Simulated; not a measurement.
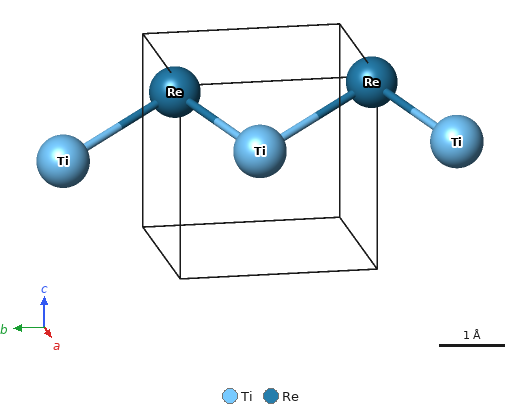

The structure (ball-and-stick view of the cell of the calculation, seen at an oblique angle; bonded neighbours outside the cell are drawn too). An atom can appear more than once, as a periodic image.

# Single-point calculation of TiRe

TiRe (Pm, 2 atoms in the cell), computed with DFT PBEsol, scalar-relativistic, plane waves, PAW, no spin polarisation.

The structure derives from an entry of the Crystallography Open Database. It belongs to a series of runs on one base structure; here: atom 2 (Re) moved by (-0.450, -0.225) A along x and z. Figures and captions count atoms from 1; the log counts them from 0 in places.

**Input**
```yaml
crystal:
  lattice:
    - [3.118, 0.0, 0.0]
    - [0.0, 3.118, 0.0]
    - [0.0, 0.0, 3.118]
  atoms:
    - { symbol: Ti, position: [0.5, 0.5, 0.5] }
    - { symbol: Re, position: [-0.1443232842, 0.0, -0.0721616421] }
basis:
  ecutwfc: 420
kpoints:
  mp_grid: { grid: [16, 16, 16] }
hamiltonian:
  xc: pbesol
scf:
  occupations: { method: gaussian, width: 0.15 }
output:
  forces: true
  stress: true
  eigenvalues: true
```

Hardware: 1 thread of Arm Neoverse V1, 24 GiB of memory available, shared host.

Launch command:
```bash
dft run input.yaml --threads 1 --pin off --max-ram 2560MiB --backend cpu --events-out ev --progress --plain --runs-dir out
```

**The program's output**
```
Engine: dft, aarch64-unknown-linux-gnu
Pseudopotentials: kind: paw
Pseudopotential: Ti, paw, valence charge 12, recommended cutoff 420 eV (normal), Ti.paw
Pseudopotential: Re, paw, valence charge 15, recommended cutoff 420 eV (normal), Re.paw
Functional definition: PBEsol
  exchange = pbesol_x
  correlation = pbesol_c
Crystal: 2 atoms, lattice volume = 30.313 Å³
Basis set: ecut = 420 eV, 619 PW (Γ), exchange–correlation on 48×48×48 points (8 copies of the dense FFT grid, shifted against one another)
Bands: 18, of which v1, the nominal top of the filled ones, is band 14 counted from 1 (13 counted from 0)
Symmetry: 2 space group operations
Space group: Pm (ITA 6), of the structure as read, at distance tolerance 3.1e-5 Å
k-points: 1170 of 4096 (time reversal used)
Non-local potential: Ti, projectors of the file, l = 0: 3, l = 1: 2, l = 2: 3, l = 3: 1
Non-local potential: Re, projectors of the file, l = 0: 3, l = 1: 2, l = 2: 2, l = 3: 1
PAW form: soft (Blöchl's): semilocal exchange-correlation on the pseudo side does not see the compensation charge
PAW frozen core: Ti, regenerated for the run's functional, and the local potential with it (the file was generated under x = pbe(κ = 0.804, μ = 0.2195149727645171), c = pbe(β = 0.06672455060314922))
PAW frozen core: Re, regenerated for the run's functional, and the local potential with it (the file was generated under x = pbe(κ = 0.804, μ = 0.2195149727645171), c = pbe(β = 0.06672455060314922))
PAW one-centre angular grid: Ti, 590 points (default); XC on 64 Gauss nodes
PAW one-centre angular grid: Re, 590 points (default); XC on 64 Gauss nodes
Initial density: superposition of atomic densities (neutral atoms: chi_scale 0, normalization atom), corrected by the library's trained network
Initial wavefunctions: pseudopotential atomic-orbital guess
Functional: x = pbesol(κ = 0.804, μ = 0.12345679012345678), c = pbesol(β = 0.046)
SCF iter   1: F=—  HF=-13210.832034 eV  |F-HF|=—  |Δ(HF+E_count)|=         —  Δρ=1.35e-2  dr2=7.62e-2  ethr=1.77e-3  ⟨swp⟩=4.4  Hψ=85311  notcnv=0
preconditioner: auto → none  [metal: Δε(μ)=0.000 eV  Ē_g=5.076 eV  σ=0.150 eV  W_gap=0.00  n_scr=6 (ndim 8)  ℏωp=22.4 eV  f_vac=0.000  D(μ)=2.30/eV (n_scr^D=26)  sad-step TF]
SCF iter   2: F=—  HF=-13210.828110 eV  |F-HF|=—  |Δ(HF+E_count)|=   3.92e-3  Δρ=9.33e-3  dr2=4.02e-2  ethr=2.82e-4  ⟨swp⟩=1.0  Hψ=30420  notcnv=0
SCF iter   3: F=—  HF=-13210.823611 eV  |F-HF|=—  |Δ(HF+E_count)|=   4.50e-3  Δρ=1.09e-3  dr2=4.30e-4  ethr=1.49e-4  ⟨swp⟩=2.0  Hψ=22889  notcnv=0
SCF iter   4: F=—  HF=-13210.823507 eV  |F-HF|=—  |Δ(HF+E_count)|=   1.04e-4  Δρ=3.85e-4  dr2=4.58e-5  ethr=1.59e-6  ⟨swp⟩=2.3  Hψ=33523  notcnv=0
SCF iter   5: F=—  HF=-13210.823504 eV  |F-HF|=—  |Δ(HF+E_count)|=   2.97e-6  Δρ=1.19e-4  dr2=2.59e-6  ethr=1.70e-7  ⟨swp⟩=2.1  Hψ=28288  notcnv=0  defer=25
SCF iter   6: F=—  HF=-13210.823503 eV  |F-HF|=—  |Δ(HF+E_count)|=   5.78e-7  Δρ=2.61e-5  dr2=1.31e-7  ethr=9.60e-9  ⟨swp⟩=2.6  Hψ=33935  notcnv=0  defer=25
SCF iter   7: F=-13210.823503 eV  HF=-13210.823503 eV  |F-HF|=9.15e-10  |Δ(HF+E_count)|=   1.11e-8  Δρ=4.01e-6  dr2=2.59e-9  ethr=3.70e-10  ⟨swp⟩=4.2  Hψ=65258  notcnv=0
SCF 1 converged in 7 iterations: F = -13210.823503 eV  dr2 = 2.59e-9
  greatest PAW one-centre occupation: 0.999 electrons in one spin orbital (limit 2), on the Re atom at site 1 (counted from 0), in its partial waves of l = 0
SCF converged after 7 iterations
Free energy (F): -13210.823503 eV
Harris-Foulkes:  -13210.823503 eV  (|F-HF|=9.15e-10)
Internal energy: -13210.797434 eV  (E = F + TS)
E sigma→0 (E₀):  -13210.810468 eV
Entropy (-TS):   -0.026069 eV (-13.035 meV/atom)
Fermi energy:    18.724637 eV
--- Per-component energies (eV) ---
  E_band       = -227.477547
  E_kinetic    = 819.968591
  E_local      = -1635.845782  (includes V_loc(G=0)·N_el)
  E_nonlocal   = 63.174933
  E_hartree    = 635.498522
  E_xc         = -499.196792
  E_vxc        = -427.364745  (∫ρ·V_xc dr)
  E_paw        = -9555.157859  (= ΣΔE_a)
  E_vpaw       = -318.406230  (= ΣTr[D̂ρ^β])
  E_aug_tail   = 0.000030  (compensation charges beyond the density's cutoff)
  E_ewald      = -3039.611721
  E_core_change = 0.372646  (= ΣΔE_core)
  E_smearing   = -0.026069  (= −TS)
  E_closure    = -0.000000  (closes the sum)
  Σ components = -13210.823503   (vs F -13210.823503, Δ=0.00e0)
--- Forces (eV/Å), atoms counted from 1 ---
  atom   1  Ti    -3.49711002     0.00000000    -2.35800174
  atom   2  Re     3.49712682     0.00000000     2.35800487
  max |Σ_I F_I| component: 1.68e-5 eV/Å
--- Stress (GPa, compression-positive) ---
        1.366012       0.000000       5.934835
        0.000000      15.867899       0.000000
        5.934838       0.000000      12.398755
  P = ⅓ Tr σ = 9.8776 GPa (98.776 kbar)
--- Band table (eV; the first three rows and the last of 1170) ---
  k-point 0: bands = ["-60.2831", "-36.9547", "-22.2029", "-22.1969", "-22.1431", "-13.2969", "-13.2515", "-13.2346", "11.2228", "14.1192", "14.9962", "17.8308", "19.1674", "19.3629", "20.1652", "22.1271", "22.2937", "22.5371"]
  k-point 1: bands = ["-60.2828", "-36.9543", "-22.2019", "-22.2015", "-22.1441", "-13.2961", "-13.2607", "-13.2361", "11.3083", "14.1778", "15.0219", "17.8154", "19.1065", "19.3525", "20.1362", "21.9497", "22.2902", "22.7492"]
  k-point 2: bands = ["-60.2819", "-36.9530", "-22.2173", "-22.1974", "-22.1460", "-13.2966", "-13.2838", "-13.2404", "11.5592", "14.3417", "15.1032", "17.7747", "18.9062", "19.3186", "20.0826", "21.7734", "22.2608", "23.0029"]
  k-point 1169: bands = ["-60.2600", "-36.8982", "-22.3787", "-22.3674", "-22.2967", "-13.4752", "-13.4144", "-13.3924", "16.0902", "16.1064", "16.4149", "18.0750", "18.6469", "18.6557", "21.6538", "21.6992", "22.4296", "22.4688"]
```

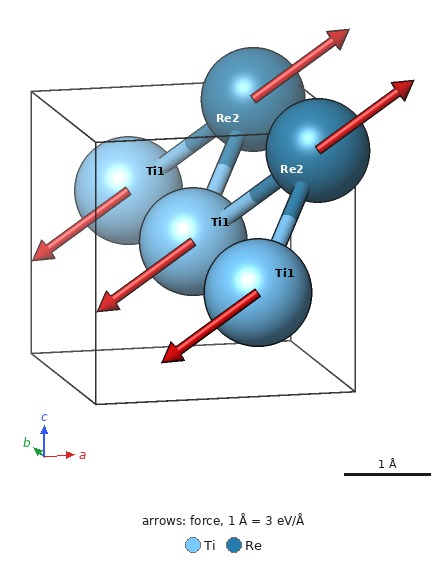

Forces on the atoms as red arrows (ball-and-stick view of the cell of the calculation, seen slightly off an axis; bonded neighbours outside the cell are drawn too; atoms are numbered from 1 in the order of the input). The largest act on Re2 (4.22 eV/Å); Ti1 (4.22 eV/Å). The geometry is not a stationary point of this energy.

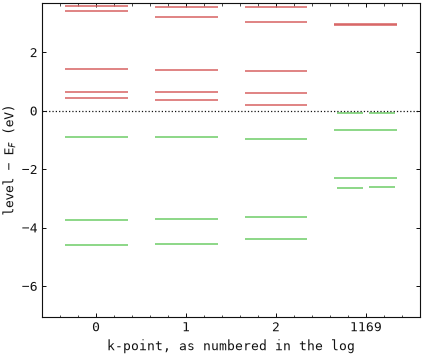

Kohn–Sham levels near the Fermi level (dotted) at the few k-points that the log prints; levels within 0.02 eV of each other stand side by side. The system is metallic on the full mesh.

**Summary**

```tsv
quantity	value
outcome	converged
space group (tolerance 0.01 Å)	Pm (6)
electrons treated	27
free energy	−13210.8235 eV
Fermi energy	18.725 eV
gap on the k-point mesh	none (metallic)
pressure	9.88 GPa
largest force (length of the vector)	4.218 eV/Å
wall time	65 s
peak memory	0.9 GiB
```

Spin–orbit coupling is left out, which matters for Re.
